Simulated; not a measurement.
# Co (Cobalt) (001): surface energy and levels, part 3 of 3

This session takes Co (Cobalt) and sets out to compute energy, relaxation and work function or band edges of the (001) face.

DFT LDA, scalar-relativistic, plane waves, PAW. Earlier steps stand in the parts before.

**5. Relaxing the (001) slab**

input.yaml

```yaml
crystal:
  lattice:
    - [2.4291469062, 0.0, 0.0]
    - [-1.2145734531, 2.1037029303, 0.0]
    - [0.0, 0.0, 26.7564733234]
  atoms:
    - { symbol: Co, position: [0.3333333333, 0.6666666667, 0.2803059996], spin: 1.72 }
    - { symbol: Co, position: [0.6666666667, 0.3333333333, 0.353537333], spin: 1.72 }
    - { symbol: Co, position: [0.3333333333, 0.6666666667, 0.4267686665], spin: 1.72 }
    - { symbol: Co, position: [0.6666666667, 0.3333333333, 0.5], spin: 1.72 }
    - { symbol: Co, position: [0.3333333333, 0.6666666667, 0.5732313335], spin: 1.72 }
    - { symbol: Co, position: [0.6666666667, 0.3333333333, 0.646462667], spin: 1.72 }
    - { symbol: Co, position: [0.3333333333, 0.6666666667, 0.7196940004], spin: 1.72 }
basis:
  ecutwfc: 420
kpoints:
  mp_grid: { grid: [15, 15, 1] }
hamiltonian:
  xc: lda
scf:
  occupations: { method: gaussian, width: 0.1 }
output:
  forces: true
  eigenvalues: true
  populations: true
  write_density: true
  write_potential: true
  elf: true
  volumetric_format: npy
magnetization:
  spin_polarized: true
relax:
  adjacent_minimum: "off"
  f_tol: 0.02
  max_steps: 60
efield:
  axis: 3
  dipole_correction: true
checkpoint:
  read: start.run
  write: ck
  compress: false
  write_wavefunctions: false
  write_every: 100000
```

Command:

```sh
dft run input.yaml --threads 2 --pin off --max-ram 5120MiB --backend cpu --events-out ev --progress --plain --runs-dir out
```

What it wrote:

```text
Warning: RAYON_NUM_THREADS=2 ignored (pool sized by the plan → 2); use --threads N
Engine: dft, aarch64-unknown-linux-gnu
Pseudopotentials: kind: paw
Pseudopotential: Co, paw, valence charge 17, recommended cutoff 420 eV (normal), Co.paw
Functional definition: SPW92
  exchange = slater_x
  correlation = pw_c
Crystal: 7 atoms, lattice volume = 136.731 Å³
Basis set: ecut = 420 eV, 2579 PW (Γ)
Bands: 79, of which v1, the nominal top of the filled ones, is band 60 counted from 1 (59 counted from 0)
Symmetry: 6 space group operations
k-points: 27 of 225 (time reversal used)
Non-local potential: Co, projectors of the file, l = 0: 3, l = 1: 2, l = 2: 3, l = 3: 1
PAW form: soft (Blöchl's): semilocal exchange-correlation on the pseudo side does not see the compensation charge
PAW frozen core: Co, regenerated for the run's functional, and the local potential with it (the file was generated under x = pbe(κ = 0.804, μ = 0.2195149727645171), c = pbe(β = 0.06672455060314922))
PAW one-centre angular grid: Co, 590 points (default); XC on 64 Gauss nodes
Initial density: read from a saved state, or passed on in memory by an earlier SCF of this step, an earlier step, the calling program or the single point that the run made first
Starting moments: Σ|m| = 12.04 μB on 7 of 7 sites; this step starts from the density that it was given
Initial wavefunctions: pseudopotential atomic-orbital guess
Functional: x = slater, c = lda
iter 1 solved again at ethr=2.40e-6 eV; its pass at ethr=3.10e-3 eV (dr2=2.85e-3 eV) is discarded
SCF iter   1: F=—  HF=-35437.586711 eV  |F-HF|=—  |Δ(HF+E_count)|=         —  Δρ=2.89e-6 (↑2.42e-6 ↓2.89e-6)  dr2=1.78e-8  dr2_m=1.56e-9  M=11.088 μB ∫|m|=11.751 μB  β_m=1.20  ethr=2.40e-6  p=-0.000 e·Å  D=-8.76e-9 V/Å  ΔV_dip=0.00 eV  dr2_dipole=4.20e-12  V_vac-E_F(+/−)=5.44/5.44 eV  ⟨swp⟩=4.1  Hψ=32048  notcnv=0
efield: sawtooth ramp at fractional position 0.9500 (placed from the atoms, in the widest stretch of the axis that holds none; the zero of the levels goes with the place), width 0.1000; the density the first Hamiltonian is built on has a dipole p = -0.000 e·Å; the dipole correction subtracts the counter field D = -8.76e-9 V/Å, which shifts the + side's vacuum level by +0.00 eV against the − side's; the planar-averaged density in the ramp window peaks in size at 2.7e-6 e/Å³
eigensolver tolerance schedule: the retry pair's looser diagonalisation over-reported the residual by 160697.66 of it (diagonalisation noise at an unbounded share of the residual, at the tolerance the schedule requests for it); recorded, not acted on — ethr = c·dr2/N_el stays at c = 1.0e-1
preconditioner: auto → LDOS  [metal: Δε(μ)=0.001 eV  Ē_g=7.953 eV  σ=0.100 eV  W_gap=0.01  n_scr=22 (ndim 8)  ℏωp=25.2 eV  f_vac=0.450  D(μ)=6.58/eV (n_scr^D=24)]
spin=Collinear: LDOS preconditioning applied to the charge; magnetization (m = ρ↑ − ρ↓) channel mixes plain (no charge-response kernel on spin).
SCF iter   2: F=—  HF=-35437.586711 eV  |F-HF|=—  |Δ(HF+E_count)|=   1.33e-7  Δρ=2.43e-6 (↑2.22e-6 ↓2.43e-6)  dr2=1.56e-8  dr2_m=1.23e-9  M=11.088 μB ∫|m|=11.751 μB  β_m=0.23  ethr=1.49e-11  p=-0.000 e·Å  D=-3.67e-9 V/Å  ΔV_dip=0.00 eV  dr2_dipole=4.86e-11  V_vac-E_F(+/−)=5.44/5.44 eV  ⟨swp⟩=20.2  Hψ=46733  notcnv=0
density mixer auto → msr1: a metal under ldos (density of states about μ 3.28 of a free-electron gas's, 22 screened modes)
SCF iter   3: F=-35437.586711 eV  HF=-35437.586711 eV  |F-HF|=3.04e-9  |Δ(HF+E_count)|=   1.65e-9  Δρ=1.18e-6 (↑1.08e-6 ↓1.18e-6)  dr2=3.62e-9  dr2_m=3.89e-10  M=11.088 μB ∫|m|=11.751 μB  ethr=1.31e-11  p=0.000 e·Å  D=9.17e-10 V/Å  ΔV_dip=-0.00 eV  dr2_dipole=3.70e-11  V_vac-E_F(+/−)=5.44/5.44 eV  ⟨swp⟩=7.3  Hψ=24462  notcnv=0
SCF 1 converged in 3 iterations: F = -35437.586711 eV  dr2 = 3.62e-9
relax step   1: F+E_penalty+E_count = -35437.58671066 eV  Δ(F+E_penalty+E_count) = +0.000e0 eV  max|allowed force component| = 4.692e-1 eV/Å  Δτ_max = 0.0000 Å  (3 SCF iters, accepted)
[... 15 lines left out ...]
relax step   2: F+E_penalty+E_count = -35437.59968904 eV  Δ(F+E_penalty+E_count) = -1.298e-2 eV  max|allowed force component| = 3.226e-1 eV/Å  Δτ_max = 0.0158 Å  (7 SCF iters, dr2 threshold 1.38e-5 eV, accepted)
[... 16 lines left out ...]
relax step   3: F+E_penalty+E_count = -35437.60970160 eV  Δ(F+E_penalty+E_count) = -1.001e-2 eV  max|allowed force component| = 2.708e-2 eV/Å  Δτ_max = 0.0254 Å  (10 SCF iters, dr2 threshold 6.50e-6 eV, accepted)
[... 14 lines left out ...]
relax step   4: F+E_penalty+E_count = -35437.60977860 eV  Δ(F+E_penalty+E_count) = -7.700e-5 eV  max|allowed force component| = 1.009e-3 eV/Å  Δτ_max = 0.0022 Å  (9 SCF iters, accepted)
WARN: The output density's exchange-correlation potential varies sharply where the density is thin. Do not read a vacuum level from v_tot or v_xc, or from such a field of the output density. On a cell that repeats whose density bears no net charge and no dipole along the vacuum's axis use v_es (v_loc + v_h of the components); under efield.dipole_correction with no amplitude use v_es + v_field, which holds any external_charges[].barrier, or the levels of the report's work_function block, which leave it out; under a non-zero efield.amplitude the vacuum is tilted and has no level; on a cell that repeats and bears such a dipole with no correction it is tilted too, and efield.dipole_correction with no amplitude gives each side of its ramp a level where efield: is served; in a cell that repeats whose density bears a net charge (total_charge, or a fill off its count) it is curved and has none; of a slab under crystal.periodic whose density bears no net charge use v_es, which has a level on each side, short of where the two are joined; of another it falls or rises all the way out and has none; of a slab beside external_charges read slab_vacuum_level instead, which it has where they leave it neutral. The grid or the basis barely resolves most such structure, and the values can differ between equally converged runs; as a rule a tighter scf.convergence.dr2_threshold does not remove it. Where the density itself ripples (under the LDA too) a higher basis.ecutwfc lessens it. The files hold the spikes' plane waves up to the density's cutoff. Files: v_tot_of_output_density and the like, and their columns of v_z.tsv (output.write_potential); v_xc_of_output_density and the like, and their columns of v_comp_z.tsv (output.write_potential_components). Measured: with its Gaussian average of σ = 0.25 Å subtracted twice, the exchange-correlation potential is over 0.1 eV at 142 of the grid points where the equally averaged density (valence and model cores) is under 1e-3 e/Å³, and 0.176 eV at the most among them, at an averaged density of 2.4e-5 e/Å³. The input density's (outcome.potential() and, of a run that writes arrays, v_tot and v_xc) is over 0.1 eV, so measured, at 142 points of its own thin density, 0.176 eV at the most. See output.write_potential in the manual, Limitations
SCF converged after 9 iterations
Magnetization: 11.0339 μB (65.0170 up, 53.9830 down)
Absolute magnetization: 11.6902 μB (∫|ρ↑−ρ↓|, with the PAW one-centre terms)
Spin contamination: 0.1289 ħ² per cell (⟨S²⟩ above its minimum at these occupations)
Per-site moments (μB) at R_I (Å): [(1.680071325915343, 0.9761973403612445), (1.6209759529889691, 0.9761973403612445), (1.5595287615029103, 0.9904637903831414), (1.5715193422943283, 0.9904637833815776), (1.5595288963190213, 0.9904637833815776), (1.6209761141819135, 0.9761973396728448), (1.6800713493615216, 0.9761973396728448)]
Free energy (F): -35437.609779 eV
Harris-Foulkes:  -35437.609779 eV  (|F-HF|=4.90e-8)
Internal energy: -35437.577793 eV  (E = F + TS)
E sigma→0 (E₀):  -35437.593786 eV
Entropy (-TS):   -0.031985 eV (-4.569 meV/atom)
Fermi energy:    7.740649 eV
Dipole field:    D = 0.000001 V/Å  (p = 0.000001 e·Å, saw-weighted, corrected)
Work function:   Φ+ = 5.4119 eV   Φ− = 5.4120 eV
Levels:          The Fermi level and band energies are counted from a zero that moves with the ramp; work functions are not
--- Per-component energies (eV) ---
  E_band       = -2984.358929
  E_kinetic    = 3190.751285
  E_local      = -290881.675979  (includes V_loc(G=0)·N_el)
  E_nonlocal   = 3218.862356
  E_hartree    = 143177.296428
  E_xc         = -1106.142093
  E_vxc        = -1436.057402  (∫ρ·V_xc dr)
  E_paw        = -10170.976920  (= ΣΔE_a)
  E_vpaw       = -3430.904836  (= ΣTr[D̂ρ^β])
  E_aug_tail   = 0.000225  (compensation charges beyond the density's cutoff)
  E_efield     = 0.000000  (sawtooth field / dipole correction)
  E_vefield    = 0.000000  (∫n·V_field dr)
  E_ewald      = 117131.379150
  E_core_change = 2.927754  (= ΣΔE_core)
  E_smearing   = -0.031985  (= −TS)
  E_closure    = -0.000000  (closes the sum)
  Σ components = -35437.609779   (vs F -35437.609779, Δ=0.00e0)
--- Forces (eV/Å), atoms counted from 1 ---
  atom   1  Co     0.00000000    -0.00000000     0.00068845
  atom   2  Co     0.00000000    -0.00000000    -0.00069327
  atom   3  Co     0.00000000     0.00000000    -0.00100750
  atom   4  Co     0.00000000    -0.00000000     0.00000010
  atom   5  Co     0.00000000     0.00000000     0.00100909
  atom   6  Co     0.00000000    -0.00000000     0.00069160
  atom   7  Co     0.00000000    -0.00000000    -0.00068858
  max |Σ_I F_I| component: 1.18e-7 eV/Å
--- Band table (eV; the first three rows and the last of 54) ---
  k-point 0 ↑: bands = ["-87.5011", "-87.5008", "-87.4313", "-87.3759", "-87.3611", "-87.3571", "-87.3546", "-51.3282", "-51.3107", "-51.2057", "-51.0504", "-50.9995", "-50.9648", "-50.9648", "-50.9646", "-50.9646", "-50.9402", "-50.9042", "-50.9042", "-50.8672", "-50.8672", "-50.8671", "-50.8519", "-50.8519", "-50.8263", "-50.8263", "-50.8262", "-50.8262", "-1.5831", "-1.0621", "-0.2225", "0.8377", "1.7049", "2.0909", "2.1923", "4.7845", "4.8461", "4.9913", "4.9977", "4.9977", "5.0097", "5.0097", "5.0275", "5.0656", "5.0656", "5.1173", "5.1173", "5.1858", "5.2628", "5.2628", "5.3683", "5.3683", "5.4652", "5.4652", "5.9959", "5.9959", "6.1540", "6.2174", "6.2174", "6.5062", "6.5062", "6.8422", "6.8422", "7.0282", "7.0282", "7.1129", "7.1129", "7.1763", "7.1763", "7.4135", "7.8123", "12.7510", "12.9982", "13.9876", "15.3689", "15.8275", "17.5256", "18.0478", "20.2575"]
[... 3 lines left out ...]
--- Relaxed structure (4 steps of the walk, 4 accepted, 0 SCFs on fresh bases) ---
  F+E_penalty+E_count = -35437.60977860 eV   max|allowed force component| = 1.009e-3 eV/Å
  atoms:
    - { symbol: Co, position: [0.3333333333333333, 0.6666666666666666, 0.2817656003349389] }
    - { symbol: Co, position: [0.6666666666666667, 0.3333333333333332, 0.3530080771212432] }
    - { symbol: Co, position: [0.3333333333333333, 0.6666666666666666, 0.42715897295728134] }
    - { symbol: Co, position: [0.6666666666666667, 0.3333333333333332, 0.4999999972779626] }
    - { symbol: Co, position: [0.3333333333333333, 0.6666666666666666, 0.5728410208171025] }
    - { symbol: Co, position: [0.6666666666666667, 0.3333333333333332, 0.6469919273913006] }
    - { symbol: Co, position: [0.3333333333333333, 0.6666666666666666, 0.7182344041001705] }
--- Löwdin populations: 7 sites ---
  site symbol       q [e]    m [muB]
     0     Co     16.7984     1.6996
     1     Co     16.7839     1.6252
     2     Co     16.7984     1.5631
     3     Co     16.7851     1.5748
     4     Co     16.7984     1.5631
     5     Co     16.7839     1.6252
     6     Co     16.7984     1.6996
  spilling = 0.012214 (of n_electrons = 119.000000)
```

Wall time 3.6 min (2 threads of Arm Neoverse V1, shared host); peak memory 0.68 GiB.

Relaxation path:

```csv
step,E - E(step 1) (eV/cell),largest force component (eV/Å)
1,0.0000,0.4692
2,-0.0130,0.3226
3,-0.0230,0.0271
4,-0.0231,0.0010
```

Step 1 is the start.

This gives work function 5.41 eV.

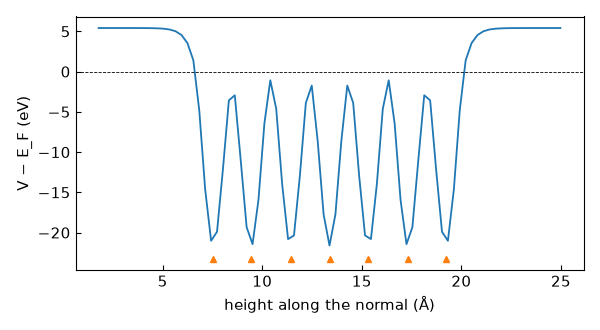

Plane-averaged electrostatic potential energy of an electron across the slab, counted from the Fermi level; triangles mark the atomic planes. The flat parts are the vacuum levels.

By site:

| atom | moment in the atom's sphere (μB) | Löwdin electrons |
| --- | --- | --- |
| Co1 | 1.68 | 16.80 |
| Co2 | 1.62 | 16.78 |
| Co3 | 1.56 | 16.80 |
| Co4 | 1.57 | 16.79 |
| Co5 | 1.56 | 16.80 |
| Co6 | 1.62 | 16.78 |
| Co7 | 1.68 | 16.80 |

The Löwdin counts miss 1.45 of the 119 electrons, which the atomic orbitals do not span, so they are no charges.

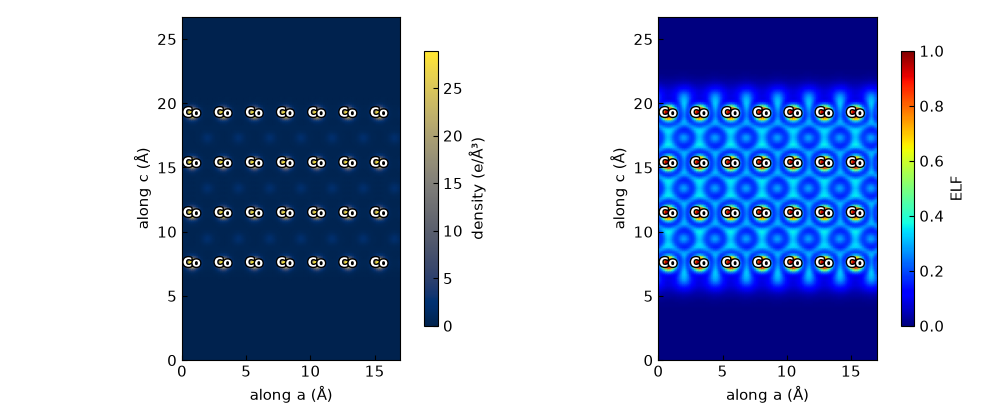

Density (left) and ELF (right) in a lattice plane of the grid's cell (edges 2.43 and 26.76 Å, at 0.667 of the third edge), which holds Co. Only atoms in the plane are labelled; the density scale stops at 28.92 e/Å³. Both are smooth fields of the valence electrons: close to the nuclei they are not physical.

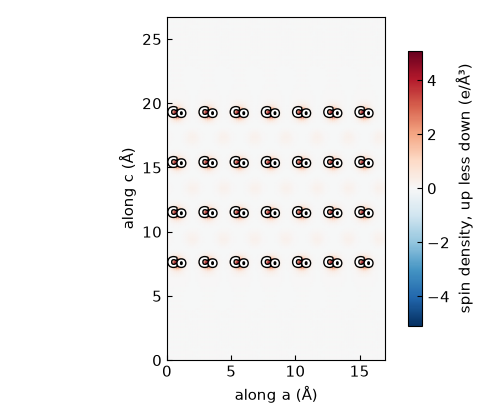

Spin density in a lattice plane of the grid's cell (edges 2.43 and 26.76 Å, at 0.667 of the third edge), which holds Co.

**6. What the (001) slab gives**

γ = (E_slab − N E_bulk) / (2A); here N = 7 and A = 5.11 Å².

|  | as cut | relaxed |
| --- | --- | --- |
| surface energy, mean of both faces | 2.81 J/m² | 2.78 J/m² |
| work function | 5.44 eV | 5.41 eV |
| dipole along +c (e·Å/cell) | 0.000 | 0.000 |

Spacings of the planes, from the bottom up:

| plane | atoms | spacing to the next, as cut (Å) | relaxed (Å) | change (%) | rumpling (Å) |
| --- | --- | --- | --- | --- | --- |
| 1 | Co | 1.959 | 1.906 | -2.7 | 0.000 |
| 2 | Co | 1.959 | 1.984 | +1.3 | 0.000 |
| 3 | Co | 1.959 | 1.949 | -0.5 | 0.000 |
| 4 | Co | 1.959 | 1.949 | -0.5 | 0.000 |
| 5 | Co | 1.959 | 1.984 | +1.3 | 0.000 |
| 6 | Co | 1.959 | 1.906 | -2.7 | 0.000 |
| 7 | Co |  |  |  | 0.000 |

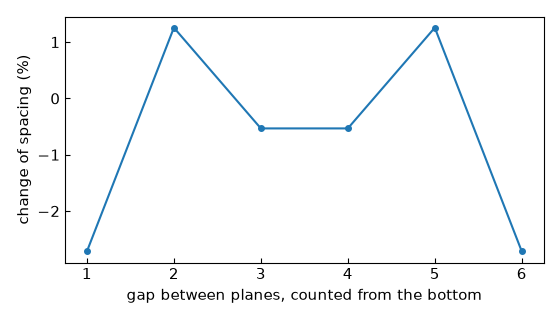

Change of each interlayer spacing on relaxation.

**7. What came out**

The summary covers parts 1 to 3.

| quantity | value |
| --- | --- |
| surface energy, (001), cut with Co on top | 2.78 J/m² |
| work function, (001), cut with Co on top | 5.41 eV |

The outermost spacing of (001) contracts by 2.7 %, and relaxation gains 0.037 J/m² a face. The moment of the top atom is 1.68 μB against 1.57 μB in the middle.
